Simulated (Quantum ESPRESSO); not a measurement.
# Neighbours in Ba₂IrO₄, shell by shell

Ba₂IrO₄, tetragonal, space group I4/mmm (No. 139), with a = 4.026 Å and c = 13.373 Å. This is the relaxed structure, by PBE with D3(BJ) dispersion in Quantum ESPRESSO.

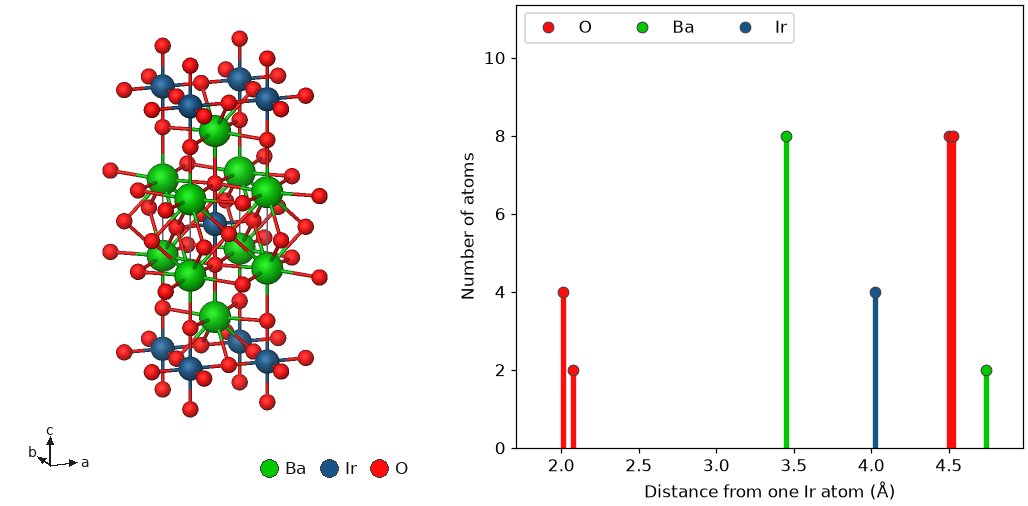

Counting outward from one Ir, the atoms come in shells: 4 O at 2.01 Å, 2 O at 2.07 Å, 8 Ba at 3.45 Å and 4 Ir at 4.03 Å. A pair distribution function has its peaks at these distances, each broadened by the atoms' motion. The nearest other Ir atoms lie 4.03 Å away, 2.00 times as far as the first shell.

| distance (Å) | element | atoms |
| --- | --- | --- |
| 2.013 | O | 4 |
| 2.074 | O | 2 |
| 3.449 | Ba | 8 |
| 4.026 | Ir | 4 |
| 4.501 | O | 8 |
| 4.529 | O | 8 |
| 4.740 | Ba | 2 |

Measured cost: 22 min on 4 MPI ranks of Arm Neoverse V2, shared host (Quantum ESPRESSO's pw.x, cell relaxation, PBE+D3(BJ), spin-polarised, Ba2IrO4, 7 atoms, k-mesh 8×8×8, cutoff 612.3 eV).

[This study's Quantum ESPRESSO runs used version 7.5.]
